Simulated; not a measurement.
## GeSnH₄Cl₂: molecular dynamics (part 1 of 3)

- system: GeSnH₄Cl₂
- method: RKS revPBE-d3bj/def2-SVP

The geometry comes from this level: PBE0-D4/def2-TZVP. Figures and captions count atoms from 1; the log counts them from 0 in places.

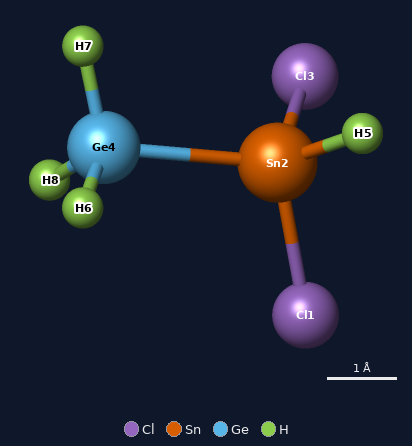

Fig. 1: The input geometry (ball-and-stick view, seen at a tilt; atoms are numbered from 1 in the order of the input). Sticks mark near contacts. Bond lengths as drawn: Cl–Sn 2.33 Å, Ge–H 1.53 Å, Ge–Sn 2.60 Å and H–Sn 1.70 Å.

### Input
```yaml
crystal:
  periodic: [false, false, false]
  atoms:
    - {symbol: Cl, position_ang: [1.469564, -1.578155, 1.903657]}
    - {symbol: Sn, position_ang: [1.163144, 0.072726, 0.286910]}
    - {symbol: Cl, position_ang: [2.292974, -0.685019, -1.606035]}
    - {symbol: Ge, position_ang: [-1.366920, 0.165743, -0.288308]}
    - {symbol: H, position_ang: [2.031576, 1.431138, 0.836442]}
    - {symbol: H, position_ang: [-2.142107, 0.587459, 0.965541]}
    - {symbol: H, position_ang: [-1.574904, 1.185887, -1.413959]}
    - {symbol: H, position_ang: [-1.781228, -1.236879, -0.740049]}
basis:
  gaussian: {orbitals: def2-SVP}
hamiltonian: {xc: {name: revPBE}, dispersion: d3bj}
md: {timestep: 2 fs, n_steps: 50, ensemble: nvt_nose_hoover, temperature: 1500, initial_velocities: maxwell_boltzmann, seed: 722}
```

Hardware: 4 threads of Intel Xeon, 15 GiB of memory available, shared host.

Launch command:
```bash
dft run in.yaml --threads 4 --pin off --events-out ev --progress --plain --max-ram 10444MiB
```

### What the program printed
```
Functional definition: revPBE
  name "revPBE"
  cite "Zhang & Yang, Phys. Rev. Lett. 80, 890 (1998) doi:10.1103/PhysRevLett.80.890"
  cite "Perdew, Burke & Ernzerhof, Phys. Rev. Lett. 77, 3865 (1996) doi:10.1103/PhysRevLett.77.3865"
  parameter kappa = 1.245
  parameter beta = 0.06672455060314922
  exchange = pbe_x(kappa = kappa, mu = beta*pi^2/3)
  correlation = pbe_c(beta = beta)
1264 factors; their error is unknown
mean field evaluation 1: about -87438.2546 eV, gradient 2.7e1 eV
mean field evaluation 2: about -87437.1631 eV, gradient 3.5e1 eV
mean field evaluation 4: about -87439.7401 eV, gradient 1.3e0 eV
mean field evaluation 8: about -87439.7475 eV, gradient 1.7e-2 eV
mean field evaluation 16: about -87439.6865 eV, gradient 2.4e-5 eV
mean field -87439.68652609 eV, -3213.3492110854 hartree, gradient 2.4e-5 eV, S^2 0.000000; 0 other end points of the search recorded, 0 dependent functions left out
the calculation of the forces begins
reference -87439.68657718 eV, -3213.3492129631 hartree; 46, 46 occupied and 68, 68 virtual orbitals, 1264 factors
md step     0: t =     0.00 fs  T =  1500.0 K  F+E_penalty+E_count = -87440.17760426 eV  E_kin = 1.163340 eV  conserved = -87439.01426427 eV  (25 SCF iters)
these checks for a lower state are left out or cut short: starts, cluster_reference, orbital_swaps, neighbouring_geometries, increment
1264 factors; their error is unknown
mean field -87439.38482663 eV, -3213.3381238349 hartree, gradient 1.6e-5 eV, S^2 0.000000; 0 other end points of the search recorded, 0 dependent functions left out
the calculation of the forces begins
reference -87439.38487808 eV, -3213.3381257258 hartree; 46, 46 occupied and 68, 68 virtual orbitals, 1264 factors
md step     1: t =     2.00 fs  T =  1187.3 K  F+E_penalty+E_count = -87439.87383697 eV  E_kin = 0.920784 eV  conserved = -87438.95307187 eV  (27 SCF iters, 5 dispersion substeps)
[... from here on the SCF iterations and repeated set-up lines of each step are left out, up to the last step ...]
md step     2: t =     4.00 fs  T =   761.8 K  F+E_penalty+E_count = -87439.52778900 eV  E_kin = 0.590803 eV  conserved = -87438.93714159 eV  (24 SCF iters, 5 dispersion substeps)
md step     3: t =     6.00 fs  T =   601.6 K  F+E_penalty+E_count = -87439.41375415 eV  E_kin = 0.466579 eV  conserved = -87438.94762523 eV  (25 SCF iters, 5 dispersion substeps)
md step     4: t =     8.00 fs  T =   587.2 K  F+E_penalty+E_count = -87439.39921567 eV  E_kin = 0.455377 eV  conserved = -87438.94476867 eV  (27 SCF iters, 5 dispersion substeps)
md step     5: t =    10.00 fs  T =   704.3 K  F+E_penalty+E_count = -87439.49786873 eV  E_kin = 0.546235 eV  conserved = -87438.95333094 eV  (27 SCF iters, 5 dispersion substeps)
md step     6: t =    12.00 fs  T =   732.2 K  F+E_penalty+E_count = -87439.55757774 eV  E_kin = 0.567875 eV  conserved = -87438.99249155 eV  (27 SCF iters, 5 dispersion substeps)
md step     7: t =    14.00 fs  T =   425.1 K  F+E_penalty+E_count = -87439.23618192 eV  E_kin = 0.329672 eV  conserved = -87438.91035761 eV  (26 SCF iters, 5 dispersion substeps)
md step     8: t =    16.00 fs  T =   794.2 K  F+E_penalty+E_count = -87439.59258431 eV  E_kin = 0.615931 eV  conserved = -87438.98190198 eV  (24 SCF iters, 5 dispersion substeps)
md step     9: t =    18.00 fs  T =  1224.2 K  F+E_penalty+E_count = -87439.94011059 eV  E_kin = 0.949473 eV  conserved = -87438.99848849 eV  (26 SCF iters, 5 dispersion substeps)
md step    10: t =    20.00 fs  T =  1016.6 K  F+E_penalty+E_count = -87439.73106456 eV  E_kin = 0.788436 eV  conserved = -87438.95352753 eV  (24 SCF iters, 5 dispersion substeps)
md step    11: t =    22.00 fs  T =   782.5 K  F+E_penalty+E_count = -87439.54057972 eV  E_kin = 0.606850 eV  conserved = -87438.94726292 eV  (23 SCF iters, 5 dispersion substeps)
md step    12: t =    24.00 fs  T =   727.6 K  F+E_penalty+E_count = -87439.49692870 eV  E_kin = 0.564320 eV  conserved = -87438.94858360 eV  (25 SCF iters, 5 dispersion substeps)
md step    13: t =    26.00 fs  T =   841.1 K  F+E_penalty+E_count = -87439.58257587 eV  E_kin = 0.652343 eV  conserved = -87438.94900683 eV  (27 SCF iters, 5 dispersion substeps)
md step    14: t =    28.00 fs  T =  1049.2 K  F+E_penalty+E_count = -87439.76869304 eV  E_kin = 0.813739 eV  conserved = -87438.97737071 eV  (27 SCF iters, 5 dispersion substeps)
md step    15: t =    30.00 fs  T =   848.7 K  F+E_penalty+E_count = -87439.63708499 eV  E_kin = 0.658248 eV  conserved = -87439.00511699 eV  (27 SCF iters, 5 dispersion substeps)
md step    16: t =    32.00 fs  T =   487.3 K  F+E_penalty+E_count = -87439.23026240 eV  E_kin = 0.377952 eV  conserved = -87438.88149878 eV  (24 SCF iters, 5 dispersion substeps)
md step    17: t =    34.00 fs  T =   902.7 K  F+E_penalty+E_count = -87439.67510995 eV  E_kin = 0.700110 eV  conserved = -87439.00753004 eV  (24 SCF iters, 5 dispersion substeps)
md step    18: t =    36.00 fs  T =   939.1 K  F+E_penalty+E_count = -87439.65663505 eV  E_kin = 0.728298 eV  conserved = -87438.96554515 eV  (27 SCF iters, 5 dispersion substeps)
md step    19: t =    38.00 fs  T =   663.1 K  F+E_penalty+E_count = -87439.42070599 eV  E_kin = 0.514260 eV  conserved = -87438.94793830 eV  (27 SCF iters, 5 dispersion substeps)
md step    20: t =    40.00 fs  T =   486.2 K  F+E_penalty+E_count = -87439.26534688 eV  E_kin = 0.377055 eV  conserved = -87438.93307318 eV  (28 SCF iters, 5 dispersion substeps)
md step    21: t =    42.00 fs  T =   627.3 K  F+E_penalty+E_count = -87439.37497567 eV  E_kin = 0.486530 eV  conserved = -87438.93667407 eV  (24 SCF iters, 5 dispersion substeps)
md step    22: t =    44.00 fs  T =  1031.8 K  F+E_penalty+E_count = -87439.70392156 eV  E_kin = 0.800195 eV  conserved = -87438.95742021 eV  (26 SCF iters, 5 dispersion substeps)
md step    23: t =    46.00 fs  T =  1247.4 K  F+E_penalty+E_count = -87439.90963898 eV  E_kin = 0.967403 eV  conserved = -87439.00370769 eV  (28 SCF iters, 5 dispersion substeps)
md step    24: t =    48.00 fs  T =   857.5 K  F+E_penalty+E_count = -87439.51775808 eV  E_kin = 0.665038 eV  conserved = -87438.92155853 eV  (28 SCF iters, 5 dispersion substeps)
md step    25: t =    50.00 fs  T =   843.9 K  F+E_penalty+E_count = -87439.54393523 eV  E_kin = 0.654504 eV  conserved = -87438.96448406 eV  (24 SCF iters, 5 dispersion substeps)
md step    26: t =    52.00 fs  T =  1040.9 K  F+E_penalty+E_count = -87439.70470712 eV  E_kin = 0.807274 eV  conserved = -87438.97967365 eV  (27 SCF iters, 5 dispersion substeps)
md step    27: t =    54.00 fs  T =   818.4 K  F+E_penalty+E_count = -87439.50771215 eV  E_kin = 0.634740 eV  conserved = -87438.96254113 eV  (27 SCF iters, 5 dispersion substeps)
md step    28: t =    56.00 fs  T =   427.3 K  F+E_penalty+E_count = -87439.17509844 eV  E_kin = 0.331422 eV  conserved = -87438.93836073 eV  (27 SCF iters, 5 dispersion substeps)
md step    29: t =    58.00 fs  T =   280.5 K  F+E_penalty+E_count = -87439.04543235 eV  E_kin = 0.217572 eV  conserved = -87438.92562639 eV  (25 SCF iters, 5 dispersion substeps)
md step    30: t =    60.00 fs  T =   586.6 K  F+E_penalty+E_count = -87439.29593235 eV  E_kin = 0.454940 eV  conserved = -87438.94279635 eV  (25 SCF iters, 5 dispersion substeps)
md step    31: t =    62.00 fs  T =  1040.6 K  F+E_penalty+E_count = -87439.67996850 eV  E_kin = 0.807042 eV  conserved = -87438.98264726 eV  (28 SCF iters, 5 dispersion substeps)
md step    32: t =    64.00 fs  T =   949.3 K  F+E_penalty+E_count = -87439.61426851 eV  E_kin = 0.736272 eV  conserved = -87438.99766614 eV  (27 SCF iters, 5 dispersion substeps)
md step    33: t =    66.00 fs  T =   630.7 K  F+E_penalty+E_count = -87439.24402120 eV  E_kin = 0.489108 eV  conserved = -87438.88271672 eV  (28 SCF iters, 5 dispersion substeps)
md step    34: t =    68.00 fs  T =  1073.8 K  F+E_penalty+E_count = -87439.68691621 eV  E_kin = 0.832768 eV  conserved = -87438.99107373 eV  (27 SCF iters, 5 dispersion substeps)
md step    35: t =    70.00 fs  T =  1195.9 K  F+E_penalty+E_count = -87439.75076395 eV  E_kin = 0.927515 eV  conserved = -87438.97260128 eV  (27 SCF iters, 5 dispersion substeps)
md step    36: t =    72.00 fs  T =   824.8 K  F+E_penalty+E_count = -87439.42409854 eV  E_kin = 0.639711 eV  conserved = -87438.94501167 eV  (27 SCF iters, 5 dispersion substeps)
md step    37: t =    74.00 fs  T =   447.9 K  F+E_penalty+E_count = -87439.10324586 eV  E_kin = 0.347336 eV  conserved = -87438.92383723 eV  (24 SCF iters, 5 dispersion substeps)
md step    38: t =    76.00 fs  T =   457.7 K  F+E_penalty+E_count = -87439.10086599 eV  E_kin = 0.354950 eV  conserved = -87438.91925989 eV  (25 SCF iters, 5 dispersion substeps)
md step    39: t =    78.00 fs  T =   914.6 K  F+E_penalty+E_count = -87439.47557642 eV  E_kin = 0.709297 eV  conserved = -87438.94815366 eV  (28 SCF iters, 5 dispersion substeps)
md step    40: t =    80.00 fs  T =  1246.0 K  F+E_penalty+E_count = -87439.77964932 eV  E_kin = 0.966318 eV  conserved = -87439.00893168 eV  (26 SCF iters, 5 dispersion substeps)
md step    41: t =    82.00 fs  T =   741.3 K  F+E_penalty+E_count = -87439.29316726 eV  E_kin = 0.574909 eV  conserved = -87438.92665955 eV  (27 SCF iters, 5 dispersion substeps)
md step    42: t =    84.00 fs  T =   712.8 K  F+E_penalty+E_count = -87439.26855581 eV  E_kin = 0.552856 eV  conserved = -87438.93369347 eV  (24 SCF iters, 5 dispersion substeps)
md step    43: t =    86.00 fs  T =  1230.4 K  F+E_penalty+E_count = -87439.72052859 eV  E_kin = 0.954214 eV  conserved = -87438.99742329 eV  (28 SCF iters, 5 dispersion substeps)
md step    44: t =    88.00 fs  T =  1081.4 K  F+E_penalty+E_count = -87439.54092100 eV  E_kin = 0.838718 eV  conserved = -87438.94908252 eV  (28 SCF iters, 5 dispersion substeps)
md step    45: t =    90.00 fs  T =   746.7 K  F+E_penalty+E_count = -87439.24849806 eV  E_kin = 0.579111 eV  conserved = -87438.92888834 eV  (28 SCF iters, 5 dispersion substeps)
md step    46: t =    92.00 fs  T =   664.0 K  F+E_penalty+E_count = -87439.16726033 eV  E_kin = 0.515006 eV  conserved = -87438.92168131 eV  (27 SCF iters, 5 dispersion substeps)
md step    47: t =    94.00 fs  T =   998.5 K  F+E_penalty+E_count = -87439.41948482 eV  E_kin = 0.774405 eV  conserved = -87438.92643041 eV  (24 SCF iters, 5 dispersion substeps)
md step    48: t =    96.00 fs  T =  1581.9 K  F+E_penalty+E_count = -87439.90425460 eV  E_kin = 1.226855 eV  conserved = -87438.97740598 eV  (25 SCF iters, 5 dispersion substeps)
md step    49: t =    98.00 fs  T =  1537.4 K  F+E_penalty+E_count = -87439.88468988 eV  E_kin = 1.192370 eV  conserved = -87439.01476684 eV  (27 SCF iters, 5 dispersion substeps)
these checks for a lower state are left out or cut short: starts, cluster_reference, orbital_swaps, neighbouring_geometries, increment
1264 factors; their error is unknown
mean field -87438.74990952 eV, -3213.3147910615 hartree, gradient 9.4e-6 eV, S^2 0.000000; 0 other end points of the search recorded, 0 dependent functions left out
the calculation of the forces begins
reference -87438.74996074 eV, -3213.3147929437 hartree; 46, 46 occupied and 68, 68 virtual orbitals, 1264 factors
1264 factors; their error is unknown
mean field evaluation 384: about -87438.7499 eV, gradient 1.6e-2 eV
mean field -87438.74990952 eV, -3213.3147910615 hartree, gradient 9.3e-6 eV, S^2 0.000000; 1 other end points of the search recorded, 0 dependent functions left out
the calculation of the forces begins
reference -87438.74996074 eV, -3213.3147929437 hartree; 46, 46 occupied and 68, 68 virtual orbitals, 1264 factors
md step    50: t =   100.00 fs  T =   934.5 K  F+E_penalty+E_count = -87439.23460381 eV  E_kin = 0.724787 eV  conserved = -87438.84995419 eV  (27 SCF iters, 5 dispersion substeps)
```

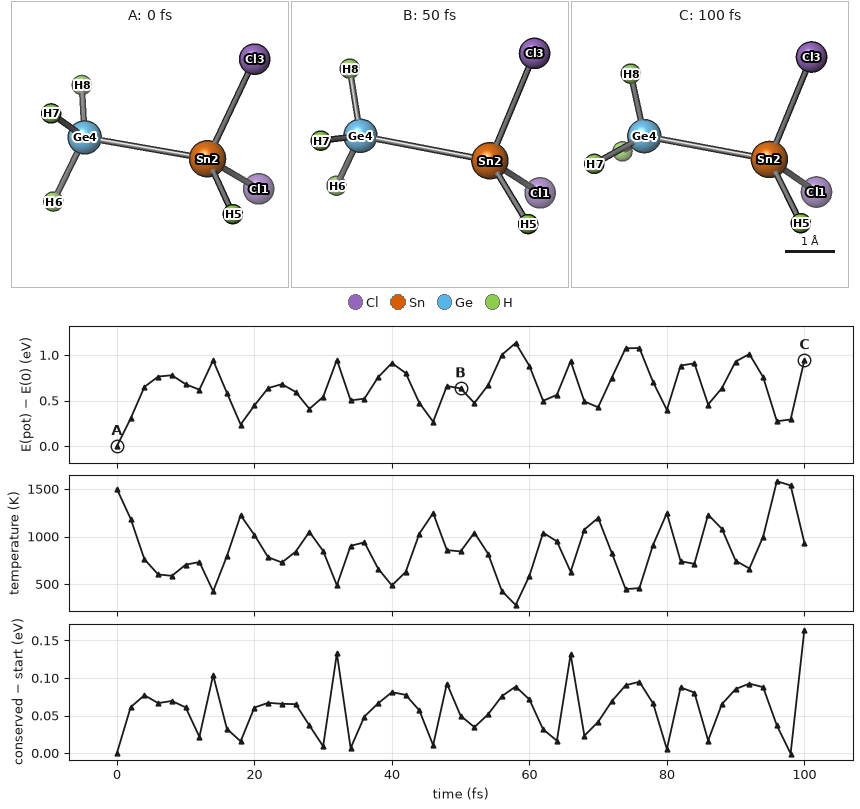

Fig. 2: Frames of the molecular dynamics (ball-and-stick, seen at a tilt) above the curves, on which the letters mark them. The trajectory kept here has 51 frames over 100 fs. The temperature starts at 1500 K, ranges from 281 to 1582 K and averages 885 K over the second half. The potential energy ends 0.943 eV above its first value. The conserved quantity stays within 0.16 eV. After an unweighted best fit of the last frame on the first, the root-mean-square displacement is 0.69 Å.

```
Total energy: -87439.23465502 eV, -3213.3326051301 hartree
Atom 0 at     1.426704    -1.521859     1.970740 Å, force     0.108539    -0.909238     0.691966 eV/Å
Atom 1 at     1.198863     0.061667     0.301247 Å, force    -0.110194     1.518630     0.188960 eV/Å
Atom 2 at     2.236230    -0.688116    -1.675429 Å, force     0.244695    -0.135036    -0.282913 eV/Å
Atom 3 at    -1.373336     0.158511    -0.310185 Å, force     1.254137    -0.541021     4.696661 eV/Å
Atom 4 at     2.163976     1.401056     1.036710 Å, force    -0.458296    -0.477371    -0.550591 eV/Å
Atom 5 at    -2.278350    -0.730094     0.552266 Å, force     0.138775    -0.310592     0.314996 eV/Å
Atom 6 at    -2.057722     1.409015    -0.375051 Å, force    -0.899159     2.747399     0.433801 eV/Å
Atom 7 at    -1.535801    -0.159806    -1.596886 Å, force    -0.278498    -1.892770    -5.492880 eV/Å
Dipole moment:    -0.356058     0.395937    -0.011044 e Å
```

### Trajectory as extended XYZ (Å, eV, eV/Å), 51 frames, from step=0 to step=50
```
8
Properties=species:S:1:pos:R:3:forces:R:3 step=0 time_fs=0.0 energy=-87440.17760 temperature=1500.0
Cl    1.4696   -1.5782    1.9037    0.0871  -0.5818   0.5831
Sn    1.1631    0.0727    0.2869   -0.3833   0.5085   0.0384
Cl    2.2930   -0.6850   -1.6060    0.3854  -0.2586  -0.6848
Ge   -1.3669    0.1657   -0.2883    0.0437   0.0134   0.0131
H     2.0316    1.4311    0.8364    0.1773   0.3166   0.1224
H    -2.1421    0.5875    0.9655   -0.1603   0.0705   0.2173
H    -1.5749    1.1859   -1.4140   -0.0606   0.1771  -0.2067
H    -1.7812   -1.2369   -0.7400   -0.0894  -0.2456  -0.0828
8
Properties=species:S:1:pos:R:3:forces:R:3 step=1 time_fs=2.0 energy=-87439.87384 temperature=1187.3
Cl    1.4666   -1.5707    1.8986    0.1072  -0.6895   0.7159
Sn    1.1668    0.0714    0.2922   -0.8587  -0.1697  -0.5944
Cl    2.2946   -0.6866   -1.6130    0.2873  -0.2297  -0.5653
Ge   -1.3685    0.1686   -0.2877   -0.5453  -2.4441  -0.2557
H     2.0246    1.3885    0.7730    0.6294   1.0631   0.4447
H    -2.1977    0.5693    0.9352   -0.1577  -0.0188   0.3361
H    -1.6800    1.1078   -1.3924   -0.0899   0.9362  -0.9305
H    -1.8768   -1.3538   -0.9075    0.6278   1.5525   0.8492
8
Properties=species:S:1:pos:R:3:forces:R:3 step=2 time_fs=4.0 energy=-87439.52779 temperature=761.8
Cl    1.4638   -1.5640    1.8942    0.1225  -0.7930   0.8410
Sn    1.1701    0.0701    0.2972   -0.8876  -0.1945  -0.9507
Cl    2.2965   -0.6884   -1.6207    0.1880  -0.2008  -0.4390
Ge   -1.3704    0.1701   -0.2871   -1.0232  -2.5843  -0.6184
H     2.0417    1.3866    0.7265    0.6726   1.1717   0.4995
H    -2.2594    0.5505    0.9177    0.0072  -0.1240   0.2414
H    -1.7885    1.0656   -1.4065    0.0492   0.9209  -0.7954
H    -1.9484   -1.4115   -1.0425    0.8712   1.8041   1.2215
```

The run behind this (8 atoms in its input) took 29 s of wall time on 4 threads of Intel Xeon 6975P-C. The machine was shared, so the time is rough. The program was a development build.
